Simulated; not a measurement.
## C$_{3}$H$_{9}$Al$_{2}$Cl$_{2}$FO: geometry relaxation (part 1 of 2)

The run: geometry relaxation of C$_{3}$H$_{9}$Al$_{2}$Cl$_{2}$FO. Method and program: RKS PBE0-D4/def2-SVP.

The input holds or restrains some coordinates.

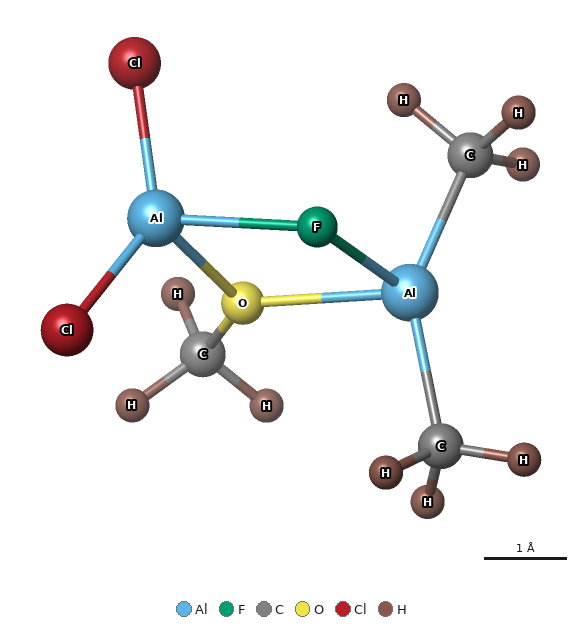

Figure 1. The structure as given in the input (ball-and-stick view, seen on its broad side). Sticks mark near contacts.

### Input
```yaml
crystal:
  periodic: [false, false, false]
  atoms:
    - {symbol: Al, position_ang: [-0.469400, -0.920800, 0.434100]}
    - {symbol: F, position_ang: [-0.729100, 0.629400, 1.845900]}
    - {symbol: C, position_ang: [-2.180700, -1.069100, -0.553200]}
    - {symbol: C, position_ang: [1.000300, -1.909200, 1.325800]}
    - {symbol: Al, position_ang: [0.339000, 2.274700, 1.066300]}
    - {symbol: O, position_ang: [0.459400, 0.799100, -0.532900]}
    - {symbol: C, position_ang: [0.943700, 0.926500, -1.838500]}
    - {symbol: Cl, position_ang: [-1.005800, 3.665200, 0.507800]}
    - {symbol: Cl, position_ang: [2.121700, 2.272100, 2.006000]}
    - {symbol: H, position_ang: [-2.785000, -0.168900, -0.393900]}
    - {symbol: H, position_ang: [-2.029200, -1.156600, -1.633900]}
    - {symbol: H, position_ang: [-2.788100, -1.925300, -0.250500]}
    - {symbol: H, position_ang: [1.363100, -2.791300, 0.792700]}
    - {symbol: H, position_ang: [1.857500, -1.244000, 1.480900]}
    - {symbol: H, position_ang: [0.687500, -2.249700, 2.318300]}
    - {symbol: H, position_ang: [0.564300, 1.841900, -2.301900]}
    - {symbol: H, position_ang: [2.037500, 0.957400, -1.843600]}
    - {symbol: H, position_ang: [0.613300, 0.068500, -2.429700]}
basis:
  gaussian: {orbitals: def2-SVP}
hamiltonian: {xc: pbe0, dispersion: d4}
relax: {f_tol: 0.04, max_steps: 150, escape_saddle: false, constraints: [{distance: [0, 5]}, {distance: [1, 4]}, {distance: [0, 1]}, {distance: [4, 5]}]}
```

Run as:
```bash
dft run in.yaml --threads 4 --pin off --events-out ev --progress --plain --max-ram 41984MiB --backend cuda --devices 0, --max-vram 37GiB
```

### Log
```
Functional definition: PBE0
  name "PBE0"
  cite "Adamo & Barone, J. Chem. Phys. 110, 6158 (1999) doi:10.1063/1.478522"
  cite "Perdew, Burke & Ernzerhof, Phys. Rev. Lett. 77, 3865 (1996) doi:10.1103/PhysRevLett.77.3865"
  parent pbe
  parameter a = 0.25
  parameter kappa = 0.804
  parameter beta = 0.06672455060314922
  exchange = (1 - a)*pbe_x(kappa = kappa, mu = beta*pi^2/3) + a*exact_x
  correlation = pbe_c(beta = beta)
1934 factors; integrals over basis functions are off by at most 3.9e-4 eV
mean field evaluation 1: about -46214.2032 eV, gradient 7.7e1 eV
mean field evaluation 2: about -46205.8726 eV, gradient 1.0e2 eV
mean field evaluation 4: about -46227.5678 eV, gradient 3.4e0 eV
mean field evaluation 8: about -46227.6244 eV, gradient 5.6e-2 eV
mean field evaluation 16: about -46227.6244 eV, gradient 2.8e-5 eV
mean field -46227.62438252 eV, -1698.8338618483 hartree, gradient 2.8e-5 eV, S^2 0.000000; 0 other end points of the search recorded, 0 dependent functions left out
the calculation of the forces begins
reference -46227.62442144 eV, -1698.8338632787 hartree; 52, 52 occupied and 135, 135 virtual orbitals, 1934 factors
relax step   1: F+E_penalty+E_count = -46228.06209805 eV  Δ(F+E_penalty+E_count) = +0.000e0 eV  max|allowed force component| = 1.208e0 eV/Å  Δτ_max = 0.0000 Å  (28 SCF iters, accepted)
  distance Al 0 - O 5 held at 2.180783 Å   reaction = +2.2154e0 eV/Å
  distance F 1 - Al 4 held at 2.110835 Å   reaction = +2.9408e0 eV/Å
  distance Al 0 - F 1 held at 2.112757 Å   reaction = +1.8859e0 eV/Å
  distance Al 4 - O 5 held at 2.179296 Å   reaction = +3.3195e0 eV/Å
these checks for a lower state are left out or cut short: starts, cluster_reference, orbital_swaps, neighbouring_geometries, increment
1934 factors; integrals over basis functions are off by at most 4.1e-4 eV
mean field -46227.86370756 eV, -1698.8426568813 hartree, gradient 6.1e-6 eV, S^2 0.000000; 0 other end points of the search recorded, 0 dependent functions left out
[... from here on the field's lines of each further geometry are left out, up to the last ...]
relax step   2: F+E_penalty+E_count = -46228.29082285 eV  Δ(F+E_penalty+E_count) = -2.287e-1 eV  max|allowed force component| = 3.391e-1 eV/Å  Δτ_max = 0.1581 Å  (30 SCF iters, accepted)
relax step   3: F+E_penalty+E_count = -46228.33099390 eV  Δ(F+E_penalty+E_count) = -4.017e-2 eV  max|allowed force component| = 1.575e-1 eV/Å  Δτ_max = 0.0928 Å  (30 SCF iters, accepted)
relax step   4: F+E_penalty+E_count = -46228.33990369 eV  Δ(F+E_penalty+E_count) = -8.910e-3 eV  max|allowed force component| = 5.767e-2 eV/Å  Δτ_max = 0.0530 Å  (29 SCF iters, accepted)
relax step   5: F+E_penalty+E_count = -46228.34625710 eV  Δ(F+E_penalty+E_count) = -6.353e-3 eV  max|allowed force component| = 1.199e-1 eV/Å  Δτ_max = 0.0872 Å  (29 SCF iters, accepted)
relax step   6: F+E_penalty+E_count = -46228.35098843 eV  Δ(F+E_penalty+E_count) = -4.731e-3 eV  max|allowed force component| = 1.499e-1 eV/Å  Δτ_max = 0.0732 Å  (29 SCF iters, accepted)
relax step   7: F+E_penalty+E_count = -46228.35024381 eV  Δ(F+E_penalty+E_count) = +7.446e-4 eV  max|allowed force component| = 3.937e-1 eV/Å  Δτ_max = 0.1614 Å  (29 SCF iters, rejected (line search))
relax step   8: F+E_penalty+E_count = -46228.36071786 eV  Δ(F+E_penalty+E_count) = -9.729e-3 eV  max|allowed force component| = 1.812e-1 eV/Å  Δτ_max = 0.0790 Å  (30 SCF iters, accepted)
relax step   9: F+E_penalty+E_count = -46228.37168874 eV  Δ(F+E_penalty+E_count) = -1.097e-2 eV  max|allowed force component| = 2.343e-1 eV/Å  Δτ_max = 0.0965 Å  (31 SCF iters, accepted)
relax step  10: F+E_penalty+E_count = -46228.37807204 eV  Δ(F+E_penalty+E_count) = -6.383e-3 eV  max|allowed force component| = 4.140e-1 eV/Å  Δτ_max = 0.1429 Å  (29 SCF iters, accepted)
relax step  11: F+E_penalty+E_count = -46228.38745644 eV  Δ(F+E_penalty+E_count) = -9.384e-3 eV  max|allowed force component| = 2.685e-1 eV/Å  Δτ_max = 0.0997 Å  (29 SCF iters, accepted)
relax step  12: F+E_penalty+E_count = -46228.39535599 eV  Δ(F+E_penalty+E_count) = -7.900e-3 eV  max|allowed force component| = 1.429e-1 eV/Å  Δτ_max = 0.1188 Å  (29 SCF iters, accepted)
relax step  13: F+E_penalty+E_count = -46228.39850504 eV  Δ(F+E_penalty+E_count) = -3.149e-3 eV  max|allowed force component| = 7.017e-2 eV/Å  Δτ_max = 0.0470 Å  (29 SCF iters, accepted)
relax step  14: F+E_penalty+E_count = -46228.40082236 eV  Δ(F+E_penalty+E_count) = -2.317e-3 eV  max|allowed force component| = 7.454e-2 eV/Å  Δτ_max = 0.1288 Å  (29 SCF iters, accepted)
relax step  15: F+E_penalty+E_count = -46228.39026544 eV  Δ(F+E_penalty+E_count) = +1.056e-2 eV  max|allowed force component| = 4.696e-1 eV/Å  Δτ_max = 0.1961 Å  (28 SCF iters, rejected (line search))
relax step  16: F+E_penalty+E_count = -46228.40245068 eV  Δ(F+E_penalty+E_count) = -1.628e-3 eV  max|allowed force component| = 1.148e-1 eV/Å  Δτ_max = 0.0867 Å  (29 SCF iters, accepted)
relax step  17: F+E_penalty+E_count = -46228.40400797 eV  Δ(F+E_penalty+E_count) = -1.557e-3 eV  max|allowed force component| = 1.198e-1 eV/Å  Δτ_max = 0.0756 Å  (29 SCF iters, accepted)
relax step  18: F+E_penalty+E_count = -46228.40525009 eV  Δ(F+E_penalty+E_count) = -1.242e-3 eV  max|allowed force component| = 5.019e-2 eV/Å  Δτ_max = 0.0168 Å  (24 SCF iters, accepted)
relax step  19: F+E_penalty+E_count = -46228.40598455 eV  Δ(F+E_penalty+E_count) = -7.345e-4 eV  max|allowed force component| = 5.434e-2 eV/Å  Δτ_max = 0.0504 Å  (29 SCF iters, accepted)
relax step  20: F+E_penalty+E_count = -46228.40650721 eV  Δ(F+E_penalty+E_count) = -5.227e-4 eV  max|allowed force component| = 8.233e-2 eV/Å  Δτ_max = 0.0729 Å  (29 SCF iters, accepted)
relax step  21: F+E_penalty+E_count = -46228.40701259 eV  Δ(F+E_penalty+E_count) = -5.054e-4 eV  max|allowed force component| = 4.139e-2 eV/Å  Δτ_max = 0.0203 Å  (24 SCF iters, accepted)
the calculation of the forces begins
reference -46227.96874587 eV, -1698.8465169679 hartree; 52, 52 occupied and 135, 135 virtual orbitals, 1934 factors
relax step  22: F+E_penalty+E_count = -46228.40728602 eV  Δ(F+E_penalty+E_count) = -2.734e-4 eV  max|allowed force component| = 9.067e-3 eV/Å  Δτ_max = 0.0281 Å  (31 SCF iters, accepted)
```

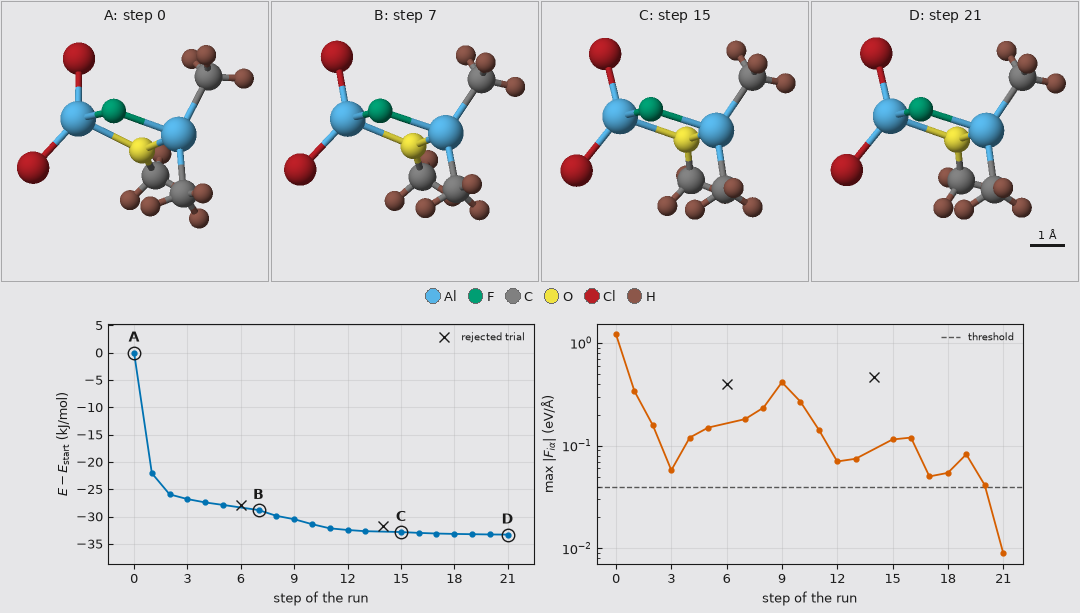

Figure 2. Frames of the restrained relaxation (ball-and-stick view, seen at a tilt) above the curves, on which the letters mark them (the first geometry is step 0 here and step 1 in the log).

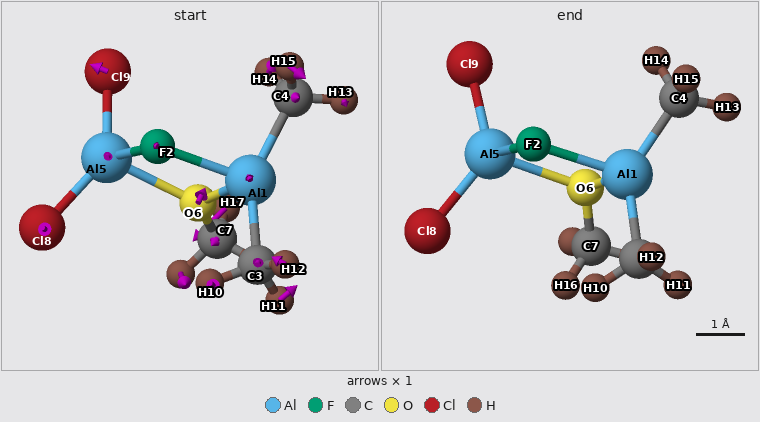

Figure 3. Before (left) and after (right) the restrained relaxation, at one scale (ball-and-stick view, seen at a tilt). The pink arrows give the displacements, at true length. The energy falls by 33.3 kJ/mol in 21 geometry steps. The largest force component left free by the constraints goes from 1.2 to 0.0091 eV/Å. The line search rejected the trial steps at points 6, 14 (counted from 0) and went back. The largest move after the best rigid fit is that of H17, 0.99 Å. Largest moves by element: H 0.99 Å, Cl 0.47 Å, O 0.44 Å, C 0.26 Å, Al 0.20 Å, F 0.13 Å. Among the contacts that change: Al5–Cl8 2.013 → 2.083 Å, Al5–Cl9 2.015 → 2.078 Å, Al1–C3 1.981 → 1.940 Å, O6–C7 1.398 → 1.408 Å. Among the angles that change: C3–Al1–C4 145.8° → 133.6°, Al5–O6–C7 130.0° → 118.5°, Cl8–Al5–Cl9 136.1° → 124.7°. (Atoms are counted from 1 in the order of the input.)

```
  distance Al 0 - O 5 held at 2.180783 Å   reaction = +1.9231e0 eV/Å
  distance F 1 - Al 4 held at 2.110835 Å   reaction = +2.5114e0 eV/Å
  distance Al 0 - F 1 held at 2.112757 Å   reaction = +1.7524e0 eV/Å
  distance Al 4 - O 5 held at 2.179296 Å   reaction = +2.7170e0 eV/Å
1934 factors; integrals over basis functions are off by at most 3.5e-4 eV
mean field -46227.96870670 eV, -1698.8465155286 hartree, gradient 2.0e-5 eV, S^2 0.000000; 1 other end points of the search recorded, 0 dependent functions left out
the calculation of the forces begins
reference -46227.96874587 eV, -1698.8465169679 hartree; 52, 52 occupied and 135, 135 virtual orbitals, 1934 factors
Total energy: -46228.40732519 eV, -1698.8626344607 hartree
Atom 0 at    -0.337884    -0.839647     0.499315 Å, force     0.807831     2.648363     0.283277 eV/Å
Atom 1 at    -0.657514     0.736477     1.869503 Å, force     1.692774     0.495508    -2.162715 eV/Å
Atom 2 at    -1.939322    -1.038511    -0.577684 Å, force    -0.002735    -0.001133     0.000667 eV/Å
Atom 3 at     0.833328    -2.094707     1.395427 Å, force    -0.000634     0.001187     0.002169 eV/Å
Atom 4 at     0.537696     2.251760     1.014509 Å, force    -0.989390    -3.744766    -0.828853 eV/Å
Atom 5 at     0.883480     0.688673    -0.464181 Å, force    -1.505580     0.596964     2.702210 eV/Å
Atom 6 at     0.710625     1.001159    -1.825666 Å, force     0.002174     0.006270    -0.002472 eV/Å
Atom 7 at    -0.655569     3.732752     0.164514 Å, force    -0.000646     0.000457    -0.000395 eV/Å
Atom 8 at     2.187275     2.611601     2.226434 Å, force    -0.000004    -0.002784     0.001167 eV/Å
Atom 9 at    -2.391418    -0.059484    -0.803605 Å, force     0.000357    -0.000847     0.000864 eV/Å
Atom 10 at    -1.721331    -1.535903    -1.537657 Å, force     0.000920     0.000954     0.001087 eV/Å
Atom 11 at    -2.701259    -1.646350    -0.062943 Å, force     0.000123     0.000275    -0.001275 eV/Å
Atom 12 at     1.233902    -2.845697     0.694834 Å, force    -0.000443     0.001309    -0.000793 eV/Å
Atom 13 at     1.688511    -1.572374     1.852465 Å, force     0.000959    -0.000844     0.000555 eV/Å
Atom 14 at     0.304532    -2.638603     2.195160 Å, force     0.000639     0.000553    -0.000052 eV/Å
Atom 15 at    -0.268844     1.464565    -2.040893 Å, force    -0.006840     0.001500    -0.000082 eV/Å
Atom 16 at     1.496835     1.697499    -2.163482 Å, force    -0.000650     0.001862     0.001073 eV/Å
Atom 17 at     0.796957     0.086691    -2.436350 Å, force     0.001146    -0.004828     0.003567 eV/Å
Dipole moment:    -0.056083    -0.366846    -0.419021 e Å
```

### Trajectory as extended XYZ (Å, eV, eV/Å), 22 frames, from step=1 to step=22
```
18
Properties=species:S:1:pos:R:3:forces:R:3 step=1 energy=-46228.06210
Al   -0.4694   -0.9208    0.4341    0.7664   3.2738   0.3618
F    -0.7291    0.6294    1.8459    1.2932   0.6139  -1.8707
C    -2.1807   -1.0691   -0.5532    0.5319  -0.2245   0.3608
C     1.0003   -1.9092    1.3258   -0.5790   0.0715  -0.3332
Al    0.3390    2.2747    1.0663   -1.5136  -5.3158  -1.5916
O     0.4594    0.7991   -0.5329   -0.9416   0.1734   2.7918
C     0.9437    0.9265   -1.8385   -0.2019  -0.0033   0.7159
Cl   -1.0058    3.6652    0.5078   -0.7703   1.1754  -0.2654
Cl    2.1217    2.2721    2.0060    1.2078   0.3055   0.6944
H    -2.7850   -0.1689   -0.3939    0.0247   0.2266   0.1387
H    -2.0292   -1.1566   -1.6339    0.1619  -0.0317  -0.2543
H    -2.7881   -1.9253   -0.2505   -0.1755  -0.2730   0.1089
H     1.3631   -2.7913    0.7927    0.0627  -0.2459  -0.2187
H     1.8575   -1.2440    1.4809    0.0458   0.2570  -0.0731
H     0.6875   -2.2497    2.3183   -0.1586  -0.0722   0.2390
H     0.5643    1.8419   -2.3019   -0.1027   0.2537  -0.2853
H     2.0375    0.9574   -1.8436    0.3927   0.0031  -0.1562
H     0.6133    0.0685   -2.4297   -0.0438  -0.1875  -0.3628
18
Properties=species:S:1:pos:R:3:forces:R:3 step=2 energy=-46228.29082
Al   -0.4664   -0.8536    0.4691    0.5258   2.2602   0.1257
F    -0.7831    0.6529    1.9161    1.6833   0.6596  -2.4376
C    -2.1468   -1.1367   -0.4982    0.2856   0.0747   0.1732
C     0.9254   -1.9505    1.3066   -0.2511   0.2181  -0.1254
Al    0.3200    2.2321    1.0531   -0.9573  -3.4446  -1.0886
O     0.4968    0.7987   -0.5789   -1.1673   0.2731   3.2964
C     0.9752    0.9565   -1.8859   -0.0814   0.0170   0.1903
Cl   -0.9733    3.7986    0.5461    0.1892  -0.1512   0.0678
Cl    2.1495    2.4179    2.0607   -0.2603   0.0179  -0.1249
H    -2.7473   -0.2238   -0.3656   -0.1047   0.0199  -0.0525
H    -1.9648   -1.2601   -1.5779    0.0213   0.0136  -0.0207
H    -2.7472   -1.9953   -0.1620    0.0381  -0.0131   0.0662
H     1.2687   -2.8189    0.7233   -0.0424   0.0445  -0.0706
H     1.7846   -1.2837    1.4734    0.1227  -0.0336   0.0578
H     0.5949   -2.3193    2.2906   -0.0180   0.0077   0.0179
H     0.5906    1.8821   -2.3429   -0.0298   0.0689  -0.0383
H     2.0771    0.9887   -1.9133    0.0694   0.0072   0.0061
H     0.6461    0.1143   -2.5148   -0.0231  -0.0399  -0.0428
18
Properties=species:S:1:pos:R:3:forces:R:3 step=3 energy=-46228.33099
Al   -0.4687   -0.8800    0.4561    0.6449   2.8051   0.2624
F    -0.7494    0.6770    1.8563    1.5212   0.6538  -2.1101
C    -2.1420   -1.1691   -0.4939    0.1000   0.0468   0.0468
C     0.9068   -1.9722    1.2925   -0.0794   0.0877  -0.0424
Al    0.3438    2.2869    1.0386   -1.0638  -3.8029  -1.0775
O     0.4955    0.7993   -0.5468   -1.0347   0.4036   2.9327
C     0.9649    0.9702   -1.8550   -0.0474  -0.0099   0.1184
Cl   -0.9195    3.8735    0.5363    0.1156  -0.1217   0.0205
Cl    2.1586    2.5063    2.0541   -0.1575  -0.0006  -0.0817
H    -2.7544   -0.2567   -0.3996   -0.0195  -0.0487  -0.0307
H    -1.9551   -1.3320   -1.5691   -0.0197  -0.0066   0.0194
H    -2.7326   -2.0213   -0.1220    0.0286   0.0136   0.0066
H     1.2355   -2.8315    0.6868   -0.0099   0.0176  -0.0082
H     1.7815   -1.3290    1.4860    0.0070  -0.0584   0.0102
H     0.5573   -2.3583    2.2647    0.0094  -0.0118  -0.0201
H     0.5747    1.8995   -2.3044   -0.0069   0.0212  -0.0184
H     2.0685    1.0053   -1.8894    0.0148   0.0090  -0.0076
H     0.6347    0.1318   -2.4916   -0.0026   0.0023  -0.0202
18
Properties=species:S:1:pos:R:3:forces:R:3 step=4 energy=-46228.33990
Al   -0.4668   -0.8705    0.4640    0.6712   2.8838   0.2339
F    -0.7471    0.6909    1.8595    1.5309   0.6395  -2.1170
C    -2.1307   -1.1773   -0.4833   -0.0059   0.0373  -0.0138
C     0.8922   -1.9800    1.2885    0.0097   0.0284   0.0325
Al    0.3507    2.2950    1.0366   -1.0909  -3.8730  -1.1072
O     0.5051    0.8018   -0.5433   -1.0463   0.4179   2.9654
C     0.9623    0.9836   -1.8532   -0.0316  -0.0062   0.0540
Cl   -0.8892    3.8833    0.5111    0.0137  -0.0321  -0.0117
Cl    2.1532    2.5360    2.0526   -0.0324  -0.0102  -0.0064
H    -2.7584   -0.2721   -0.4219    0.0080  -0.0577  -0.0126
H    -1.9412   -1.3731   -1.5530   -0.0127  -0.0083   0.0321
H    -2.7110   -2.0257   -0.0865    0.0107   0.0119  -0.0030
H     1.2152   -2.8237    0.6577   -0.0028   0.0122  -0.0006
H     1.7765   -1.3599    1.5148   -0.0293  -0.0562  -0.0090
H     0.5269   -2.3960    2.2431    0.0158  -0.0082  -0.0338
H     0.5651    1.9148   -2.2947   -0.0009   0.0039   0.0004
H     2.0662    1.0239   -1.8972   -0.0080   0.0070  -0.0019
H     0.6310    0.1489   -2.4950    0.0007   0.0098  -0.0014
18
Properties=species:S:1:pos:R:3:forces:R:3 step=5 energy=-46228.34626
Al   -0.4587   -0.8498    0.4749    0.6921   2.9021   0.2202
F    -0.7377    0.7185    1.8628    1.5383   0.6032  -2.1371
C    -2.1150   -1.1877   -0.4682   -0.0986   0.0321  -0.0993
C     0.8723   -1.9946    1.2884    0.0963  -0.0387   0.1199
Al    0.3679    2.3125    1.0309   -1.1222  -3.9320  -1.1045
O     0.5328    0.8081   -0.5371   -1.0763   0.4314   3.0054
C     0.9566    1.0082   -1.8544   -0.0132   0.0070  -0.0229
Cl   -0.8634    3.8851    0.4548   -0.0222   0.0271  -0.0202
Cl    2.1518    2.5574    2.0685    0.0395   0.0102   0.0348
H    -2.7584   -0.2901   -0.4636    0.0517  -0.0832   0.0081
H    -1.9202   -1.4442   -1.5260   -0.0108   0.0080   0.0827
H    -2.6879   -2.0217   -0.0291    0.0146   0.0334  -0.0131
H     1.1936   -2.8102    0.6184   -0.0005   0.0345   0.0221
H     1.7664   -1.4095    1.5699   -0.0904  -0.0683  -0.0411
H     0.4796   -2.4616    2.2106    0.0301   0.0335  -0.0914
H     0.5419    1.9417   -2.2774    0.0047  -0.0186   0.0165
H     2.0596    1.0594   -1.9238   -0.0349   0.0030   0.0059
H     0.6188    0.1784   -2.4998    0.0020   0.0152   0.0141
18
Properties=species:S:1:pos:R:3:forces:R:3 step=6 energy=-46228.35099
Al   -0.4487   -0.8397    0.4845    0.7140   2.8608   0.2045
F    -0.7290    0.7326    1.8675    1.5511   0.5828  -2.1567
C    -2.1005   -1.1876   -0.4654   -0.1056   0.0161  -0.1246
C     0.8631   -2.0107    1.2943    0.0951  -0.0735   0.1499
Al    0.3846    2.3176    1.0289   -1.0933  -3.8969  -1.0721
O     0.5709    0.8020   -0.5259   -1.1080   0.4545   2.9956
C     0.9410    1.0219   -1.8570   -0.0097   0.0341  -0.0361
Cl   -0.8317    3.8832    0.4003   -0.0247   0.0121  -0.0176
Cl    2.1444    2.5903    2.1009    0.0292  -0.0024   0.0260
H    -2.7427   -0.2895   -0.5060    0.0716  -0.0918   0.0182
H    -1.8979   -1.4929   -1.5100   -0.0146   0.0281   0.1193
H    -2.6806   -2.0014    0.0033    0.0213   0.0507  -0.0238
H     1.1971   -2.7983    0.5955   -0.0065   0.0574   0.0449
H     1.7546   -1.4461    1.6246   -0.1199  -0.0721  -0.0591
H     0.4444   -2.5201    2.1841    0.0523   0.0690  -0.1293
H     0.4988    1.9548   -2.2545    0.0140  -0.0386   0.0248
H     2.0408    1.0891   -1.9662   -0.0659  -0.0008   0.0159
H     0.5914    0.1946   -2.4993   -0.0003   0.0104   0.0202
```

Time and hardware: the PBE0-D4/def2-SVP run behind this (18 atoms in its input) took 54 s of wall time on one NVIDIA H100 GPU, with 4 threads of AMD EPYC 7R13. The host and GPU were shared, and the program was a development build.
